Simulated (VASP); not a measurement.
# KMgF3 under several levels and settings

Several runs on KMgF3, each with its own level, job or cell. The steps: reference run, single point with fields (LDA), changed input, full relaxation (PBE + D3, through ASE), density of states (LDA) and relaxing cell and atoms (PW91, through ASE), changed input. Left out of this account: 1 further run (self-consistent run: it ended without a result to show). The start is a cell from a database of measured crystal structures.

Method: PBE; plane waves and PAW (K_sv, Mg, F), in the first sound run; inputs show where later runs differ, in VASP 6.6.1.

### 1. Starting point

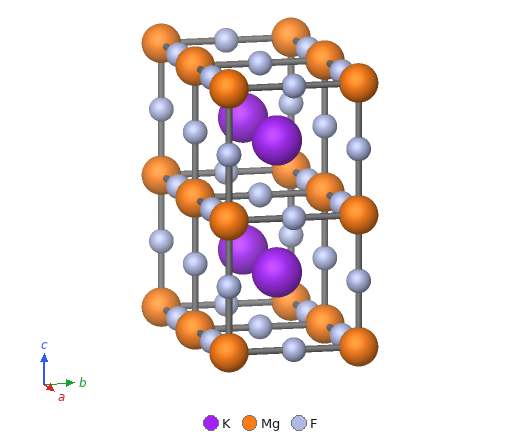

The starting structure, seen slightly off an axis (potassium purple, magnesium orange, fluorine light blue). 2×1×2 cells are drawn. Some periodic images of atoms are drawn too.

### 2. Reference run

A single point writes out density, ELF and potential. PBE, the usual starting point, adds the gradient of the density.

The input, INCAR:

```
SYSTEM = KMgF3
PREC = Accurate
ENCUT = 520
EDIFF = 1E-06
NELM = 100
ISMEAR = -1
SIGMA = 0.05
LREAL = .FALSE.
ALGO = Normal
GGA = PE
LORBIT = 11
LWAVE = .FALSE.
LCHARG = .TRUE.
ISIF = 2
LELF = .TRUE.
LVHAR = .TRUE.
```

The input, POSCAR:

```
KMgF3
1.0
    3.9859000000      0.0000000000      0.0000000000
    0.0000000000      3.9859000000      0.0000000000
    0.0000000000      0.0000000000      3.9859000000
K Mg F
1 1 3
Direct
    0.5000000000      0.5000000000      0.5000000000
    0.0000000000      0.0000000000      0.0000000000
    0.0000000000      0.0000000000      0.5000000000
    0.0000000000      0.5000000000      0.0000000000
    0.5000000000      0.0000000000      0.0000000000
```

The input, KPOINTS:

```
Automatic mesh
0
Gamma
7 7 7
0 0 0
```

PAW data sets: K_sv, Mg and F (PBE family, release 64).

The run is started by

```sh
$ mpirun -np 2 vasp_std
```

Output:

```text
[banner, memory and clock lines left out]
running    2 mpi-ranks, on    1 nodes
 distrk:  each k-point on    2 cores,    1 groups
 distr:  one band on    1 cores,    2 groups

 POSCAR found type information on POSCAR K MgF
 POSCAR found :  3 types and       5 ions
 LDA part: xc-table for (Slater+PW92), standard interpolation
 POSCAR, INCAR and KPOINTS ok, starting setup
 FFT: planning ... GRIDC
 FFT: planning ... GRID_SOFT
 FFT: planning ... GRID
 WAVECAR not read
 entering main loop
       N       E                     dE             d eps       ncg     rms          rms(c)
DAV:   1     0.251546736942E+03    0.25155E+03   -0.17910E+04   816   0.154E+03
DAV:   2    -0.139192641716E+02   -0.26547E+03   -0.25659E+03  1088   0.393E+02
DAV:   3    -0.258999837082E+02   -0.11981E+02   -0.11953E+02  1004   0.832E+01
DAV:   4    -0.266218720353E+02   -0.72189E+00   -0.72072E+00  1380   0.117E+01
DAV:   5    -0.266238741803E+02   -0.20021E-02   -0.20021E-02   948   0.673E-01    0.901E+00
DAV:   6    -0.244202300761E+02    0.22036E+01   -0.94954E+00   884   0.229E+01    0.379E+00
DAV:   7    -0.244131657978E+02    0.70643E-02   -0.25324E-01  1068   0.342E+00    0.243E+00
DAV:   8    -0.244141580188E+02   -0.99222E-03   -0.71467E-02   928   0.291E+00    0.293E-01
DAV:   9    -0.244137933690E+02    0.36465E-03   -0.14007E-02   988   0.875E-01    0.119E-01
DAV:  10    -0.244141603218E+02   -0.36695E-03   -0.12293E-03  1072   0.286E-01    0.611E-02
DAV:  11    -0.244141926829E+02   -0.32361E-04   -0.16575E-04   956   0.102E-01    0.298E-02
DAV:  12    -0.244141698137E+02    0.22869E-04   -0.11198E-04   908   0.743E-02    0.183E-03
DAV:  13    -0.244141701981E+02   -0.38440E-06   -0.18535E-06   728   0.114E-02
   1 F= -.24414170E+02 E0= -.24414170E+02  d E =-.729415E-10
```

It took 23 s on 2 MPI ranks of AMD EPYC 7R43, shared host; peak memory 0.22 GiB.

Lines that name or quote the potential files are left out of all logs, and their timing lines are given in words.

OUTCAR, selected parts (step 2):

```text
ion  position               nearest neighbor table
   1  0.500  0.500  0.500-   3 2.82   4 2.82   5 2.82   4 2.82   5 2.82   3 2.82   5 2.82   5 2.82
                             3 2.82   4 2.82   4 2.82   3 2.82   2 3.45   2 3.45   2 3.45   2 3.45
   2  0.000  0.000  0.000-   3 1.99   4 1.99   5 1.99   3 1.99   4 1.99   5 1.99   1 3.45   1 3.45
                             1 3.45   1 3.45   1 3.45   1 3.45   1 3.45   1 3.45
   3  0.000  0.000  0.500-   2 1.99   2 1.99   1 2.82   1 2.82   1 2.82   1 2.82
   4  0.000  0.500  0.000-   2 1.99   2 1.99   1 2.82   1 2.82   1 2.82   1 2.82
   5  0.500  0.000  0.000-   2 1.99   2 1.99   1 2.82   1 2.82   1 2.82   1 2.82

  LATTYP: Found a simple cubic cell.
 ALAT       =     3.9859000000

 Subroutine GETGRP returns: Found 48 space group operations
 (whereof 48 operations were pure point group operations)

The static configuration has the point symmetry O_h .

 Found     20 irreducible k-points:

   k-points           NKPTS =     20   k-points in BZ     NKDIM =     20   number of bands    NBANDS=     20

   dimension x,y,z NGX =    30 NGY =   30 NGZ =   30
   dimension x,y,z NGXF=    60 NGYF=   60 NGZF=   60

   ENCUT  =  520.0 eV  38.22 Ry    6.18 a.u.   7.41  7.41  7.41*2*pi/ulx,y,z

   NELECT =      32.0000    total number of electrons

 k-points in reciprocal lattice and weights: Automatic mesh
   0.00000000  0.00000000  0.00000000       0.003
   0.14285714  0.00000000  0.00000000       0.017
   0.28571429  0.00000000  0.00000000       0.017
   0.42857143  0.00000000  0.00000000       0.017
   0.14285714  0.14285714  0.00000000       0.035
   0.28571429  0.14285714  0.00000000       0.070
   0.42857143  0.14285714  0.00000000       0.070
   0.28571429  0.28571429  0.00000000       0.035
   0.42857143  0.28571429  0.00000000       0.070
[...]
0.42857143  0.42857143  0.28571429       0.070
   0.42857143  0.42857143  0.42857143       0.023

 average (electrostatic) potential at core
       1 -34.4578       2 -38.3392       3 -77.5023       4 -77.5023       5 -77.5023

 E-fermi :  -0.5091

 k-point     1 :       0.0000    0.0000    0.0000
  band No.  band energies     occupation
    ...
     12      -2.2234      2.00000
     13      -2.2234      2.00000
     14      -1.9240      2.00000
     15      -1.9240      2.00000
     16      -1.9240      2.00000
     17       5.7035      0.00000
     18       8.4798      0.00000
     19       8.4798      0.00000
     20      10.6359      0.00000

 k-point     2 :       0.1429    0.0000    0.0000
  band No.  band energies     occupation
    ...
     12      -2.2655      2.00000
     13      -2.2655      2.00000
     14      -2.1180      2.00000
     15      -1.9641      2.00000
     16      -1.9641      2.00000
     17       6.0629      0.00000
     18       8.6632      0.00000
     19       8.6972      0.00000
     20      10.7428      0.00000

 k-point     3 :       0.2857    0.0000    0.0000
  band No.  band energies     occupation
    ...
     12      -2.3756      2.00000
     13      -2.3645      2.00000
     14      -2.3645      2.00000
     15      -2.0518      2.00000
     16      -2.0518      2.00000
     17       6.9871      0.00000
     18       9.0943      0.00000
     19       9.1459      0.00000
     20      10.9862      0.00000

  Total        1.3325101      1.3325101      1.3325101     -0.0000000     -0.0000000      0.0000000
  in kB       33.7133483     33.7133483     33.7133483     -0.0000000     -0.0000000      0.0000000
  external PRESSURE =      33.7133483 kB  Pullay stress =       0.0000000 kB

  energy-cutoff  :      520.00
  volume of cell :       63.33
      direct lattice vectors                 reciprocal lattice vectors
     3.985900000  0.000000000  0.000000000     0.250884367  0.000000000  0.000000000
     0.000000000  3.985900000  0.000000000     0.000000000  0.250884367  0.000000000
     0.000000000  0.000000000  3.985900000     0.000000000  0.000000000  0.250884367

 POSITION                                       TOTAL-FORCE (eV/Angst)
 -----------------------------------------------------------------------------------
      1.99295      1.99295      1.99295         0.000000      0.000000      0.000000
      0.00000      0.00000      0.00000         0.000000      0.000000      0.000000
      0.00000      0.00000      1.99295         0.000000      0.000000      0.000000
      0.00000      1.99295      0.00000         0.000000      0.000000      0.000000
      1.99295      0.00000      0.00000         0.000000      0.000000      0.000000
 -----------------------------------------------------------------------------------
    total drift:                                0.000000     -0.000000      0.000000

  FREE ENERGIE OF THE ION-ELECTRON SYSTEM (eV)
  ---------------------------------------------------
  free  energy   TOTEN  =       -24.4141701981 eV

  energy  without entropy=      -24.4141701981  energy(sigma->0) =      -24.41417020

 total charge
# of ion       s       p       d       tot
------------------------------------------
    1        1.956   5.595   0.028   7.580
    2        0.126   0.160   0.079   0.365
    3        1.731   4.411   0.000   6.141
    4        1.731   4.411   0.000   6.141
    5        1.731   4.411   0.000   6.141
--------------------------------------------------
tot          7.274  18.988   0.107  26.368

[... 3 further parts left out ...]
```

The gap is read on the k-mesh alone, so it is an upper bound where the band edges lie off the mesh. At this level the cell is under a pressure of 3.4 GPa, so at these settings it is away from equilibrium.

This step gave:

```
SCF cycles                     : 13
electrons                      : 32
bands                          : 20
irreducible k-points           : 20
symmetry operations            : 48
free energy (TOTEN)            : -24.41 eV
Fermi energy                   : -0.5091 eV
pressure                       : 3.371 GPa
metallic                       : no
valence top at k               : 0.4286, 0.4286, 0.4286
conduction bottom at k         : 0, 0, 0
least direct gap at k          : 0, 0, 0
gap on the k-mesh              : 7.336 eV
least direct gap on the k-mesh : 7.627 eV
```

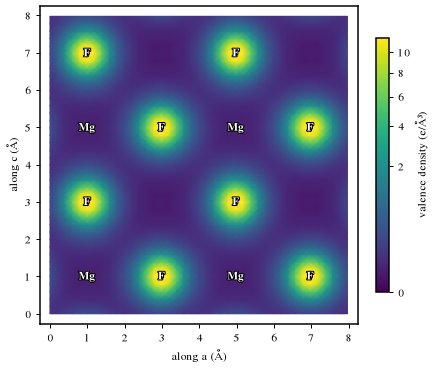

Valence density in the ac plane at fractional y = 0.000, with atoms of Mg and F within 0.2 Å of it. It is the smooth field of the valence electrons, not physical close to the nuclei. The map starts off the cell's origin, so that atoms lie inside it. The colour scale is stretched toward low values.

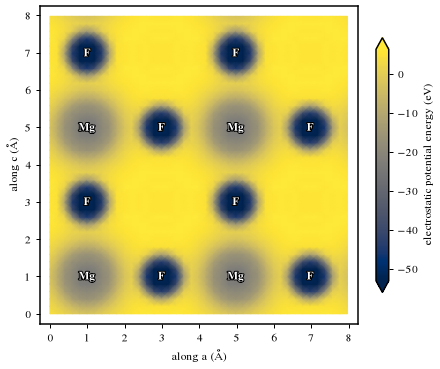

Electrostatic potential energy in the ac plane at fractional y = 0.000, with atoms of Mg and F within 0.2 Å of it. With pseudopotentials it is smooth inside the atoms' cores, unlike the true potential. The map starts off the cell's origin, so that atoms lie inside it.

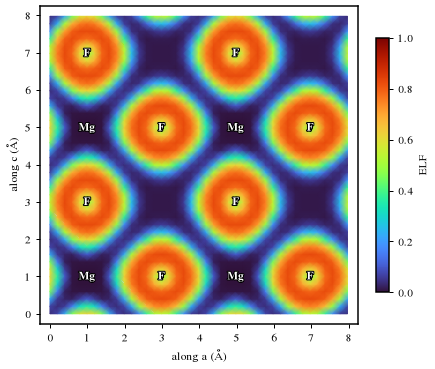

ELF in the ac plane at fractional y = 0.000, with atoms of Mg and F within 0.2 Å of it. It is the smooth field of the valence electrons, not physical close to the nuclei. The map starts off the cell's origin, so that atoms lie inside it.

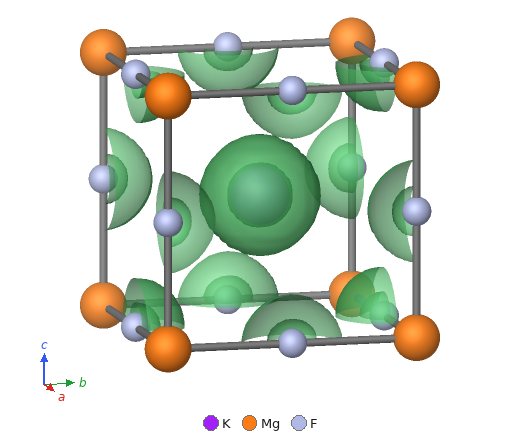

Surface of ELF = 0.77.

The pressure is 3.37 GPa and the largest force 0.000 eV/Å, so the cell is not at a minimum at these settings.

### 3. Single point with fields (LDA), changed input

This step: LDA; plane waves and PAW (K_sv, Mg, F) (VASP 6.6.1).

A single point writes out density, ELF and potential. LDA, the lowest rung, knows the local density alone. Some settings are moved from the usual, to see what they do.

The input, INCAR:

```
SYSTEM = KMgF3
PREC = Accurate
ENCUT = 450
EDIFF = 1E-06
NELM = 100
ISMEAR = -1
SIGMA = 0.02
LREAL = .FALSE.
ALGO = Normal
GGA = CA
LORBIT = 11
LWAVE = .FALSE.
LCHARG = .TRUE.
ISIF = 2
LELF = .TRUE.
LVHAR = .TRUE.
```

POSCAR is that of step 2.

KPOINTS is that of step 2.

PAW data sets: K_sv, Mg and F (LDA family, release 64).

The run is started by

```sh
$ mpirun -np 2 vasp_std
```

Output:

```text
[banner, memory and clock lines left out]
running    2 mpi-ranks, on    1 nodes
 distrk:  each k-point on    2 cores,    1 groups
 distr:  one band on    1 cores,    2 groups

 POSCAR found type information on POSCAR K MgF
 POSCAR found :  3 types and       5 ions
 LDA part: xc-table for (Slater(with rela. corr.)+CA(PZ))
 , standard interpolation
 POSCAR, INCAR and KPOINTS ok, starting setup
 FFT: planning ... GRIDC
 FFT: planning ... GRID_SOFT
 FFT: planning ... GRID
 WAVECAR not read
 entering main loop
       N       E                     dE             d eps       ncg     rms          rms(c)
DAV:   1     0.231893295079E+03    0.23189E+03   -0.16399E+04   800   0.137E+03
DAV:   2    -0.177386006907E+02   -0.24963E+03   -0.24069E+03  1032   0.385E+02
DAV:   3    -0.285890750697E+02   -0.10850E+02   -0.10819E+02  1028   0.785E+01
DAV:   4    -0.291836047120E+02   -0.59453E+00   -0.59347E+00  1372   0.115E+01
DAV:   5    -0.291855393464E+02   -0.19346E-02   -0.19345E-02   980   0.633E-01    0.843E+00
DAV:   6    -0.271768250637E+02    0.20087E+01   -0.85762E+00   888   0.216E+01    0.378E+00
DAV:   7    -0.271191637310E+02    0.57661E-01   -0.24458E-01  1108   0.336E+00    0.256E+00
DAV:   8    -0.270816530798E+02    0.37511E-01   -0.59266E-02   924   0.266E+00    0.277E-01
DAV:   9    -0.270808016665E+02    0.85141E-03   -0.10441E-02  1208   0.708E-01    0.100E-01
DAV:  10    -0.270808614574E+02   -0.59791E-04   -0.45817E-04   984   0.163E-01    0.317E-02
DAV:  11    -0.270808635301E+02   -0.20727E-05   -0.32742E-05  1044   0.510E-02    0.197E-02
DAV:  12    -0.270808610076E+02    0.25225E-05   -0.11157E-05   952   0.284E-02    0.206E-03
DAV:  13    -0.270808610286E+02   -0.21048E-07   -0.28404E-07   620   0.417E-03
   1 F= -.27080861E+02 E0= -.27080861E+02  d E =-.918308E-11
```

Run time: 19 s. Hardware: 2 MPI ranks; peak memory 0.19 GiB.

Parts of OUTCAR (step 3):

```text
The static configuration has the point symmetry O_h .

 Found     20 irreducible k-points:

   dimension x,y,z NGX =    28 NGY =   28 NGZ =   28
   dimension x,y,z NGXF=    56 NGYF=   56 NGZF=   56

   ENCUT  =  450.0 eV  33.07 Ry    5.75 a.u.   6.89  6.89  6.89*2*pi/ulx,y,z

   NELECT =      32.0000    total number of electrons

 E-fermi :  -1.5767

 k-point     1 :       0.0000    0.0000    0.0000
  band No.  band energies     occupation
    ...
     12      -2.6426      2.00000
     13      -2.6426      2.00000
     14      -2.3292      2.00000
     15      -2.3292      2.00000
     16      -2.3292      2.00000
     17       4.9612      0.00000
     18       7.7840      0.00000
     19       7.7840      0.00000
     20      10.0276      0.00000

 k-point     2 :       0.1429    0.0000    0.0000
  band No.  band energies     occupation
    ...
     12      -2.6867      2.00000
     13      -2.6867      2.00000
     14      -2.5336      2.00000
     15      -2.3713      2.00000
     16      -2.3713      2.00000
     17       5.3262      0.00000
     18       7.9747      0.00000
     19       8.0058      0.00000
     20      10.1404      0.00000

  Total       -2.8649202     -2.8649202     -2.8649202      0.0000000      0.0000000     -0.0000000
  in kB      -72.4842937    -72.4842937    -72.4842937      0.0000000      0.0000000     -0.0000000
  external PRESSURE =     -72.4842937 kB  Pullay stress =       0.0000000 kB

  energy-cutoff  :      450.00
  volume of cell :       63.33
      direct lattice vectors                 reciprocal lattice vectors
     3.985900000  0.000000000  0.000000000     0.250884367  0.000000000  0.000000000
     0.000000000  3.985900000  0.000000000     0.000000000  0.250884367  0.000000000
     0.000000000  0.000000000  3.985900000     0.000000000  0.000000000  0.250884367

 POSITION                                       TOTAL-FORCE (eV/Angst)
 -----------------------------------------------------------------------------------
      1.99295      1.99295      1.99295         0.000000      0.000000      0.000000
      0.00000      0.00000      0.00000         0.000000      0.000000      0.000000
      0.00000      0.00000      1.99295         0.000000      0.000000      0.000000
      0.00000      1.99295      0.00000         0.000000      0.000000      0.000000
      1.99295      0.00000      0.00000         0.000000      0.000000      0.000000
 -----------------------------------------------------------------------------------
    total drift:                                0.000000      0.000000     -0.000000

  FREE ENERGIE OF THE ION-ELECTRON SYSTEM (eV)
  ---------------------------------------------------
  free  energy   TOTEN  =       -27.0808610286 eV

  energy  without entropy=      -27.0808610286  energy(sigma->0) =      -27.08086103

 total charge
# of ion       s       p       d       tot
------------------------------------------
    1        1.953   5.566   0.029   7.549
    2        0.132   0.169   0.079   0.380
    3        1.734   4.385   0.000   6.119
    4        1.734   4.385   0.000   6.119
    5        1.734   4.385   0.000   6.119
--------------------------------------------------
tot          7.286  18.890   0.109  26.285

[... 5 parts as in an earlier step ...]

[... 5 further parts left out ...]
```

At this level the cell is under a tension of 7.2 GPa, so at these settings it is away from equilibrium.

This step gave:

* free energy (TOTEN): -27.08 eV
* Fermi energy: -1.577 eV
* pressure: -7.248 GPa
* gap on the k-mesh: 6.996 eV
* least direct gap on the k-mesh: 7.290 eV

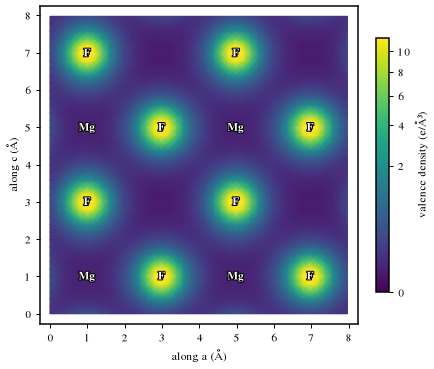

Valence density in the ac plane at fractional y = 0.000, with atoms of Mg and F within 0.2 Å of it. It is the smooth field of the valence electrons, not physical close to the nuclei. The map starts off the cell's origin, so that atoms lie inside it. The colour scale is stretched toward low values.

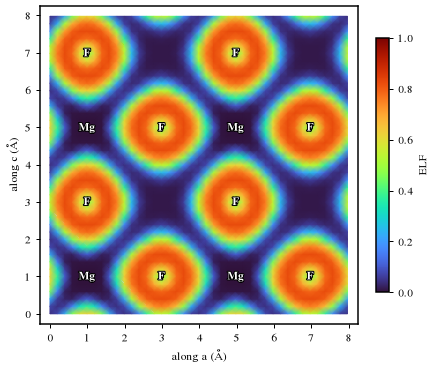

ELF in the ac plane at fractional y = 0.000, with atoms of Mg and F within 0.2 Å of it. It is the smooth field of the valence electrons, not physical close to the nuclei. The map starts off the cell's origin, so that atoms lie inside it.

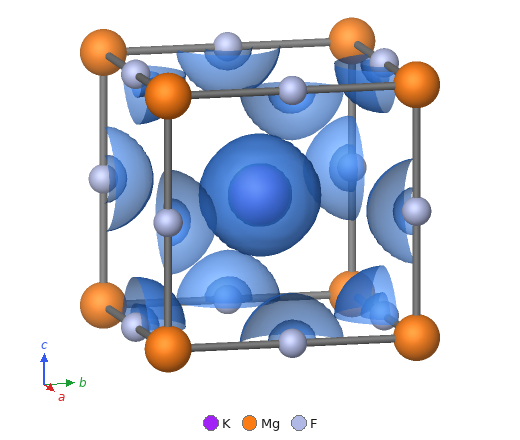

Surface of ELF = 0.76.

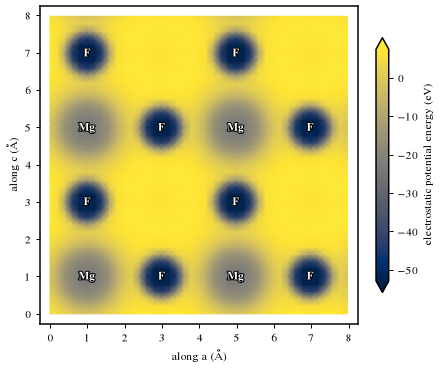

Electrostatic potential energy in the ac plane at fractional y = 0.000, with atoms of Mg and F within 0.2 Å of it. With pseudopotentials it is smooth inside the atoms' cores, unlike the true potential. The map starts off the cell's origin, so that atoms lie inside it.

The pressure is -7.25 GPa and the largest force 0.000 eV/Å, so the cell is not at a minimum at these settings.

(Continued in part 2 of 3.)

[Lines on the potential files, build, host, timing and source positions are cut from VASP's logs without a mark.]

[Logs are printed without paths, hosts, clocks, repeated set-up lines and the standing remarks that a program may print on its own settings, such as how far it seeks lower states.]

[Hosts, paths, dates, database ids (printed as entryN), source tags and the programs' standing remarks are cut or masked in the printed files.]

[A measured line is paired with the nearest computed mode of its activity, which favours agreement.]

[In band tables of VASP the shares of atoms and orbitals are scaled to a sum of 1 inside the atoms' spheres.]
